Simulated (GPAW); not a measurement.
## S K ELNES/XANES of K2S (Fm-3m) from DFT

What does one-electron theory with a core hole give for the S K edge of K2S (Fm-3m)?

Calculated with GPAW 26.7.0; X-ray absorption from dipole matrix elements to empty bands, plane-wave PAW LDA.

**1. Set-up**

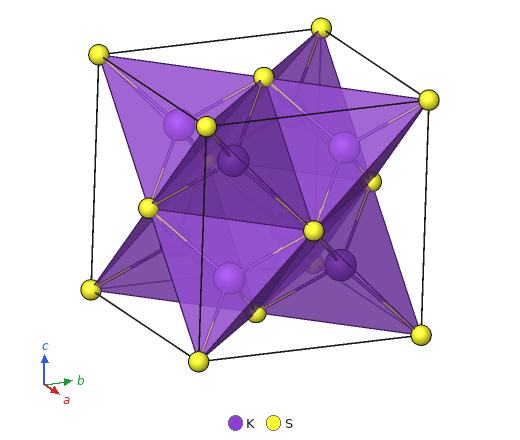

Start, viewed slightly off an axis; potassium purple, sulfur yellow. This picture shows the conventional cell, with its axes. Some periodic images of atoms are drawn too.

Coordinates:

```xyz
3
Lattice="0.0000 3.6955 3.6955 3.6955 0.0000 3.6955 3.6955 3.6955 0.0000" Properties=species:S:1:pos:R:3 pbc="T T T"
K     5.5433    5.5433    5.5433
K     1.8478    1.8478    1.8478
S     0.0000    0.0000    0.0000
```

**2. Ground state of the crystal**

The ground state comes first: it tells whether the system has a gap, which decides how the excited electron is treated.

The input, scf.py:

```python
import numpy as np
from ase import Atoms
from ase.parallel import parprint, paropen
from gpaw import GPAW, PW, FermiDirac, Mixer, MixerDif, setup_paths
from gpaw.test import gen
setup_paths.insert(0, '.')
gen('S', name='nch1s', xcname='LDA', corehole=(1, 0, 0), write_xml=True)
from gpaw.mpi import world
world.barrier()

atoms = Atoms('K2S',
    cell=[[0, 3.6955, 3.6955],
     [3.6955, 0, 3.6955],
     [3.6955, 3.6955, 0]],
    scaled_positions=[[0.75, 0.75, 0.75],
     [0.25, 0.25, 0.25],
     [0, 0, 0]],
    pbc=True)
atoms.calc = calc = GPAW(legacy_gpaw=True, mode=PW(430), xc='LDA', setups={2: 'nch1s'},
    kpts={'size': (6, 6, 6), 'gamma': True}, occupations=FermiDirac(0.05),
    charge=0, mixer=Mixer(0.1, 5, 50), maxiter=150,
    convergence={'density': 0.0001}, txt='scf.txt')
energy = atoms.get_potential_energy() + calc.get_reference_energy()
ef = calc.get_fermi_level()
out = dict(energy=energy, fermi=ef, forces=atoms.get_forces().tolist())
parprint(f'all-electron energy {energy:.4f} eV, Fermi level {ef:.4f} eV')
ev = np.array([[calc.get_eigenvalues(k, s) for k in range(len(calc.get_ibz_k_points()))] for s in range(calc.get_number_of_spins())])
out['homo'], out['lumo'], out['counts'] = ev[ev < ef].max(), ev[ev > ef].min(), sorted(set((ev < ef).sum((0, 2)).tolist()))
out['filled'] = (ev[:, 0] < ef).sum(1).tolist()
import json
with paropen('out.json', 'w') as f:
    json.dump(out, f)
```

Launch:

```sh
> OMP_NUM_THREADS=1 mpirun -n 4 gpaw python scf.py
```

Numbers of over 12 decimals in the logs are rounded to 6 here.

Log:

```text
Input parameters:
  convergence: {density: 0.0001}
  kpts: {gamma: True,
         size: (6, 6, 6)}
  maxiter: 150
  mixer: {backend: pulay,
          beta: 0.1,
          method: separate,
          nmaxold: 5,
          weight: 50}
  mode: {ecut: 430.0,
         name: pw}
  occupations: {fixmagmom: False,
                name: fermi-dirac,
                width: 0.05}
  setups: {2: nch1s}

Initialize ...

[... PAW data sets ...]

Reference energy: -43505.923914  # eV

Spin-paired calculation

[... convergence settings ...]
Symmetries present (total): 48
  [... symmetry matrices ...]

216 k-points: 6 x 6 x 6 Monkhorst-Pack grid + [1/12,1/12,1/12]
16 k-points in the irreducible part of the Brillouin zone
       k-points in crystal coordinates                weights
   0:     0.00000000    0.00000000    0.00000000          1/216
   1:     0.16666667    0.16666667    0.00000000          6/216
   2:     0.16666667    0.16666667    0.16666667          8/216
   3:     0.33333333    0.16666667    0.16666667         12/216
   4:     0.33333333    0.33333333   -0.33333333         12/216
   5:     0.33333333    0.33333333    0.00000000          6/216
   6:     0.33333333    0.33333333    0.16666667         24/216
   7:     0.33333333    0.33333333    0.33333333          8/216
   8:     0.50000000    0.33333333   -0.33333333         24/216
   9:     0.50000000    0.33333333   -0.16666667         12/216
          ...
  15:     0.50000000    0.50000000    0.50000000          4/216

Wave functions: Plane wave expansion
  Cutoff energy: 430.000 eV
  Number of coefficients (min, max): 2027, 2085
  Pulay-stress correction: 0.000000 eV/Ang^3 (de/decut=0.000000)
  Using FFTW library
  Wavefunction extrapolation:
    Improved wavefunction reuse through dual PAW basis

Occupation numbers: Fermi-Dirac:
  width: 0.0500  # eV

Eigensolver
   Davidson(niter=2)

Densities:
  Coarse grid: 25*25*25 grid
  Fine grid: 50*50*50 grid
  Total Charge: 0.000000

Density mixing:
  Method: separate
  Backend: pulay
  Linear mixing parameter: 0.1
  old densities: 5
  Width of damping distribution: 1.1
  Damping of long wavelength oscillations: 50

[... Hamiltonian set-up ...]
Number of atoms: 3
Number of atomic orbitals: 14
Number of bands in calculation: 14
Number of valence electrons: 24
Bands to converge: occupied

... initialized

Initializing position-dependent things.

Density initialized from atomic densities
Creating initial wave functions:
  14 bands from LCAO basis set

                        K

             K

       S

Atomic positions and initial magnetic moments

Positions:
   0 K      5.543250    5.543250    5.543250    ( 0.0000,  0.0000,  0.0000)
   1 K      1.847750    1.847750    1.847750    ( 0.0000,  0.0000,  0.0000)
   2 S      0.000000    0.000000    0.000000    ( 0.0000,  0.0000,  0.0000)

Unit cell:
           periodic     x           y           z      points  spacing
  1. axis:    yes    0.000000    3.695500    3.695500    25     0.1707
  2. axis:    yes    3.695500    0.000000    3.695500    25     0.1707
  3. axis:    yes    3.695500    3.695500    0.000000    25     0.1707

  Lengths:   5.226226   5.226226   5.226226
  Angles:   60.000000  60.000000  60.000000

Effective grid spacing dv^(1/3) = 0.1862

iter:   1   -11.965916
iter:   2   -11.433747   -1.53  -1.09
iter:   3   -10.780792   -1.21  -1.18
iter:   4   -10.737091   -1.98  -1.41
iter:   5   -10.726419   -2.43  -1.59
iter:   6   -10.735620c  -2.47  -2.24
iter:   7   -10.723228   -3.13  -2.16
iter:   8   -10.722584   -3.94  -2.61
iter:   9   -10.724352c  -3.90  -2.93
iter:  10   -10.722625c  -3.98  -2.55
iter:  11   -10.722583c  -4.69  -3.26
iter:  12   -10.722586c  -5.75  -4.30c
iter:  13   -10.722586c  -6.75  -4.52c
iter:  14   -10.722586c  -7.63c -4.67c

Converged after 14 iterations.

Dipole moment: (0.000000, 0.000000, 0.000000) |e|*Ang

Energy contributions relative to reference atoms: (reference = -43505.923914)

Kinetic:         -1.276614
Potential:       +3.264305
External:        +0.000000
XC:             -11.455948
Entropy (-ST):   -0.000000
Local:           -1.254328
SIC:             +0.000000
--------------------------
Free energy:    -10.722586
Extrapolated:   -10.722586

Showing only first 2 kpts
 Kpt  Band  Eigenvalues  Occupancy
  0    10      0.90870    2.00000
  0    11      0.90870    2.00000
  0    12      3.24000    0.00000
  0    13      8.40650    0.00000

  1    10      0.96360    2.00000
  1    11      0.96360    2.00000
  1    12      3.98641    0.00000
  1    13      8.20405    0.00000

Fermi level: 2.34564

Gap: 2.123 eV
Transition (v -> c):
  (s=0, k=12, n=11, [0.50, 0.50, 0.00]) -> (s=0, k=0, n=12, [0.00, 0.00, 0.00])
Direct/indirect transitions are different
Direct gap: 2.331 eV
Transition at: (s=0, k=0, n=11, [0.00, 0.00, 0.00])

Forces in eV/Ang:
  0 K     0.00000    0.00000    0.00000
  1 K    -0.00000    0.00000    0.00000
  2 S     0.00000   -0.00000   -0.00000
Scalar-relativistic atomic LDA calculation for S (Sulfur, Z=16)
Core hole in 1s state (1s occupation: 2.0)
450 radial gridpoints.
|------------------------------------------------|
|------------------------------------------------|
[... the atom generator's iteration count ...]

Energy contributions:
-------------------------
Kinetic:     +398.923399
XC:           -24.210329
Potential:   -772.509196
-------------------------
Total:       -397.796126

state      eigenvalue         ekin         rmax
-----------------------------------------------
1s^2.0 :   -88.078630   121.519046        0.063
2s^2.0 :    -7.745453    18.438857        0.389
2p^6.0 :    -5.751715    17.606302        0.325
3s^2.0 :    -0.634959     2.788351        1.406
3p^4.0 :    -0.261139     1.948270        1.598
-----------------------------------------------
(units: Bohr and Hartree)

Generating PAW setup
Kinetic energy of the core from tauc = 386.637961
Cutoffs:
rc(s)=1.840
rc(p)=1.850
rc(d)=1.700
rc(vbar)=1.720
rc(comp)=1.430
rc(nct)=1.850

Kinetic energy of the core states: 385.553617
Charge: 0.0
Core electrons: 10.0
Valence electrons: 6.0
Pseudo-core charge: 0.059824
Shape function alpha=4.890
Pseudo-electron charge 6.430847
state    eigenvalue         norm
--------------------------------
3s(2) :    -0.634959     1.191395
*s    :     0.365041
3p(4) :    -0.261139     0.997058
*p    :     0.738861
*d    :     0.000000
--------------------------------

Diagonalizing with gridspacing h=0.050

state   all-electron     PAW
-------------------------------
3s:      -0.634959    -0.635587
3p:      -0.261139    -0.261554
*d:                    0.043150
*f:                    0.074695
-------------------------------
all-electron energy -43516.6465 eV, Fermi level 2.3456 eV
```

Run time: 3.9 s. Hardware: 4 MPI ranks of Arm Neoverse V2, shared host; peak memory 0.17 GiB; 15 s of CPU time.

The mesh shows a gap of 2.12 eV, so the hole is first treated in a charged cell, without the excited electron.

**3. Spectrum without a core hole, S atom 3**

Without a hole the spectrum is the empty density of states of the right symmetry on the absorber, weighted by matrix elements. It needs only the small cell and serves as the baseline. The data set with a hole of occupation 0 only carries the core orbital.

The absorber has 8 K at 3.20 Å (cubic, site symmetry m-3m).

The input, xas.py:

```python
import numpy as np
from ase import Atoms
from ase.parallel import parprint, paropen
from gpaw import GPAW, PW, FermiDirac, Mixer, MixerDif, setup_paths
from gpaw.test import gen
setup_paths.insert(0, '.')
gen('S', name='nch1s', xcname='LDA', corehole=(1, 0, 0), write_xml=True)
from gpaw.mpi import world
world.barrier()

atoms = Atoms('K2S',
    cell=[[0, 3.6955, 3.6955],
     [3.6955, 0, 3.6955],
     [3.6955, 3.6955, 0]],
    scaled_positions=[[0.75, 0.75, 0.75],
     [0.25, 0.25, 0.25],
     [0, 0, 0]],
    pbc=True)
atoms.calc = calc = GPAW(legacy_gpaw=True, mode=PW(430), xc='LDA', setups={2: 'nch1s'},
    kpts={'size': (6, 6, 6), 'gamma': True}, occupations=FermiDirac(0.02),
    charge=0, mixer=Mixer(0.1, 5, 50), maxiter=150,
    convergence={'density': 0.0001}, txt='scf.txt')
energy = atoms.get_potential_energy() + calc.get_reference_energy()
ef = calc.get_fermi_level()
out = dict(energy=energy, fermi=ef, forces=atoms.get_forces().tolist())
parprint(f'all-electron energy {energy:.4f} eV, Fermi level {ef:.4f} eV')
ev = np.array([[calc.get_eigenvalues(k, s) for k in range(len(calc.get_ibz_k_points()))] for s in range(calc.get_number_of_spins())])
out['homo'], out['lumo'], out['counts'] = ev[ev < ef].max(), ev[ev > ef].min(), sorted(set((ev < ef).sum((0, 2)).tolist()))
out['filled'] = (ev[:, 0] < ef).sum(1).tolist()

from ase.units import Ha
from gpaw.xas import dipole_matrix_elements
nb = int(calc.get_number_of_electrons() / 2) + 63
top, nb = nb, nb + 8 + nb // 12
nscf = calc.fixed_density(kpts={'size': (5, 5, 5), 'gamma': True}, nbands=nb,
    convergence={'bands': top, 'eigenstates': 1e-5}, maxiter=60, txt='nscf.txt')
cell = atoms.cell.array
ops = [cell.T @ U.T @ np.linalg.inv(cell.T) for U in nscf.wfs.kd.symmetry.op_scc]
filled = [12]  # bands filled in the ground state, by spin
E = np.arange(-25, 34, 0.1)
fwhm = np.interp(E, [4, 25], [0.9, 3.5])
Y, X, zero, highest = 0, 0, 1e9, 1e9
for spin in range(nscf.get_number_of_spins()):
    wfs = nscf.wfs
    A = dipole_matrix_elements(wfs.setups[2])
    eps = np.zeros((wfs.kd.nibzkpts, nb))
    d = np.zeros((3, A.shape[1], wfs.kd.nibzkpts, nb), complex)
    for kpt in wfs.kpt_u:
        if kpt.s == spin and 2 in kpt.P_ani:
            eps[kpt.k] = kpt.eps_n * Ha
            d[:, :, kpt.k] = (kpt.weight * wfs.nspins / 2) ** 0.5 * np.inner(A, kpt.P_ani[2])
    world.sum(eps)
    world.sum(d)
    T = np.einsum('amkn,bmkn->abkn', d, d.conj()).real
    T = sum(np.einsum('ai,ijkn,bj->abkn', R, T, R) for R in ops) / len(ops)
    empty = np.ones_like(eps, bool) & (np.arange(nb) >= filled[spin])
    zero, highest = min(zero, eps[empty].min()), min(highest, eps[:, top - 1].min())
    lines = [(eps, T, empty)] if spin == 0 else lines + [(eps, T, empty)]
for eps, T, empty in lines:
    f = np.einsum('aakn->akn', T).reshape(3, -1)
    x = eps.ravel() - zero
    w = np.interp(x, E, fwhm) / 2.35482
    g = np.exp(-0.5 * ((E[:, None] - x) / w) ** 2) / (w * (2 * np.pi) ** 0.5)
    Y = Y + (f * empty.ravel()) @ g.T
    X = X + (f * ~empty.ravel()) @ g.T
out.update(E=E.round(2).tolist(), xas=Y.tolist(), xes=X.tolist(), zero=zero, valid=highest - zero, nk=len(eps), nb=nb)
for i in range(0, len(E), 10):
    parprint(f'{E[i]:7.2f}', *(f'{v:10.3e}' for v in Y[:, i]))
import json
with paropen('out.json', 'w') as f:
    json.dump(out, f)
```

Launch:

```sh
> OMP_NUM_THREADS=1 mpirun -n 4 gpaw python xas.py
```

Log:

```text
Input parameters:
  convergence: {density: 0.0001}
  kpts: {gamma: True,
         size: (6, 6, 6)}
  maxiter: 150
  mixer: {backend: pulay,
          beta: 0.1,
          method: separate,
          nmaxold: 5,
          weight: 50}
  mode: {ecut: 430.0,
         name: pw}
  occupations: {fixmagmom: False,
                name: fermi-dirac,
                width: 0.02}
  setups: {2: nch1s}

Initialize ...

[...]
*p    :     0.738861
*d    :     0.000000
--------------------------------

Diagonalizing with gridspacing h=0.050

state   all-electron     PAW
-------------------------------
3s:      -0.634959    -0.635587
3p:      -0.261139    -0.261554
*d:                    0.043150
*f:                    0.074695
-------------------------------
all-electron energy -43516.6465 eV, Fermi level 1.6825 eV
[...]
32.00  1.967e-06  1.967e-06  1.967e-06
  33.00  1.835e-06  1.835e-06  1.835e-06
[key lines of the parts left out:]
Converged after 14 iterations.
Dipole moment: (0.000000, -0.000000, -0.000000) |e|*Ang
Free energy:    -10.722586
Fermi level: 1.68254
```

Run time: 11 s. Hardware: 4 MPI ranks; peak memory 0.19 GiB; 42 s of CPU time.

The S K spectrum, S atom 3, no core hole (energy from the lowest empty level; intensity scaled to a mean of 1 over the first 20 eV):

```
E (eV)  intensity
  -2.0       0.00
  -0.5       0.00
   1.0       0.41
   2.5       0.37
   4.0       1.21
   5.5       1.23
   7.0       2.27
   8.5       1.28
  10.0       0.95
  11.5       0.93
  13.0       0.69
  14.5       0.59
  16.0       0.68
  17.5       0.96
  19.0       1.25
  20.5       1.14
  22.0       0.99
  23.5       0.98
  25.0       0.92
  26.5       0.91
  28.0       1.00
  29.5       0.94
  31.0       0.76
```

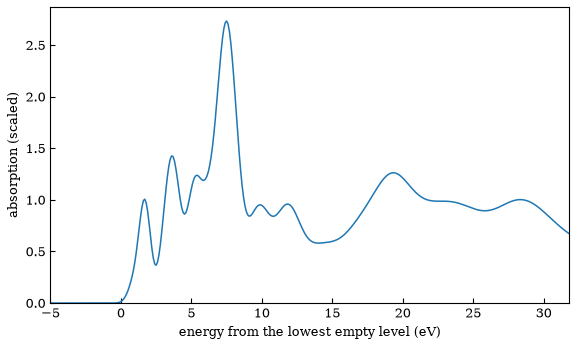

The S K edge, S atom 3, no core hole: main maxima at 3.6, 7.5 and 19.3 eV.

Main maxima below 24 eV (height): 1.7 eV (1.01), 3.6 eV (1.43), 7.5 eV (2.73), 9.9 eV (0.95), 11.8 eV (0.96) and 19.3 eV (1.26). A K edge sees empty p states on the absorber.

The same matrix elements for filled bands give the S K emission of S atom 3 (ground-state approximation; energy from the lowest empty level, largest value 1):

```
E (eV)  emission
 -24.0      0.00
 -22.5      0.00
 -21.0      0.00
 -19.5      0.00
 -18.0      0.00
 -16.5      0.00
 -15.0      0.00
 -13.5      0.00
 -12.0      0.00
 -10.5      0.00
  -9.0      0.00
  -7.5      0.00
  -6.0      0.00
  -4.5      0.00
  -3.0      0.38
  -1.5      0.15
   0.0      0.00
   1.5      0.00
   3.0      0.00
```

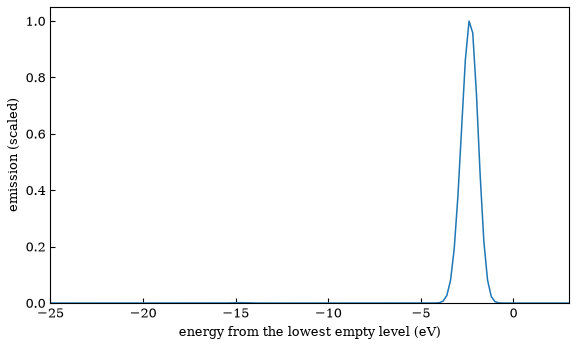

X-ray emission from the filled bands.

Emission maxima: -2.4 eV (1.00).

**4. Supercell without a hole, the energy reference**

The photon energy needs a difference of total energies, so the cell and mesh of the coming hole run are first run without a hole.

scf.py, as its differences from that of step 2:

```diff
@@ -10,12 +10,21 @@
 
-atoms = Atoms('K2S',
-    cell=[[0, 3.6955, 3.6955],
-     [3.6955, 0, 3.6955],
-     [3.6955, 3.6955, 0]],
-    scaled_positions=[[0.75, 0.75, 0.75],
+atoms = Atoms('K8S4',
+    cell=[[-7.391, 0, 0],
+     [0, 0, 7.391],
+     [0, 7.391, 0]],
+    scaled_positions=[[0.25, 0.75, 0.75],
      [0.25, 0.25, 0.25],
-     [0, 0, 0]],
+     [0.75, 0.75, 0.25],
+     [0.75, 0.25, 0.75],
+     [0.75, 0.25, 0.25],
+     [0.75, 0.75, 0.75],
+     [0.25, 0.25, 0.75],
+     [0.25, 0.75, 0.25],
+     [0, 0, 0],
+     [0, 0.5, 0.5],
+     [0.5, 0, 0.5],
+     [0.5, 0.5, 0]],
     pbc=True)
-atoms.calc = calc = GPAW(legacy_gpaw=True, mode=PW(430), xc='LDA', setups={2: 'nch1s'},
-    kpts={'size': (6, 6, 6), 'gamma': True}, occupations=FermiDirac(0.05),
+atoms.calc = calc = GPAW(legacy_gpaw=True, mode=PW(430), xc='LDA', setups={8: 'nch1s'},
+    kpts={'size': (3, 3, 3), 'gamma': True}, occupations=FermiDirac(0.02),
     charge=0, mixer=Mixer(0.1, 5, 50), maxiter=150,
```

Launch:

```sh
> OMP_NUM_THREADS=1 mpirun -n 4 gpaw python scf.py
```

Log:

```text
Input parameters:
  convergence: {density: 0.0001}
  kpts: {gamma: True,
         size: (3, 3, 3)}
  maxiter: 150
  mixer: {backend: pulay,
          beta: 0.1,
          method: separate,
          nmaxold: 5,
          weight: 50}
  mode: {ecut: 430.0,
         name: pw}
  occupations: {fixmagmom: False,
                name: fermi-dirac,
                width: 0.02}
  setups: {8: nch1s}

Initialize ...

[...]
3s(2) :    -0.634959     1.191395
*s    :     0.365041
3p(4) :    -0.261139     0.997058
*p    :     0.738861
*d    :     0.000000
--------------------------------

Diagonalizing with gridspacing h=0.050

state   all-electron     PAW
-------------------------------
3s:      -0.634959    -0.635587
3p:      -0.261139    -0.261554
*d:                    0.043150
*f:                    0.074695
-------------------------------
all-electron energy -174066.5856 eV, Fermi level 1.8576 eV
[key lines of the parts left out:]
Converged after 14 iterations.
Dipole moment: (0.000000, -0.000000, -0.000000) |e|*Ang
Free energy:    -42.889973
Fermi level: 1.85757
```

The job ended after 12 s (4 MPI ranks; peak memory 0.28 GiB; 48 s of CPU time).

Reference energy: -174066.586 eV with the cores included.

(Part 1 of 3 ends here.)

[Banner, clock and machine lines of the logs are left out without a mark of their own.]

[Logs are printed without paths, hosts, clocks, repeated set-up lines and the standing remarks that a program may print on its own settings, such as how far it seeks lower states.]

[Hosts, paths, dates, database ids (printed as entryN), source tags and the programs' standing remarks are cut or masked in the printed files.]

[Lists of maxima count a maximum above −3 eV only where it reaches 4 % of the highest in the window and stands out from its surroundings by 2 % of it (1.5 % where it reaches 55 %); shoulders and weaker maxima are passed over, and of the rest the first, up to two pre-edge ones and the few strongest are named.]
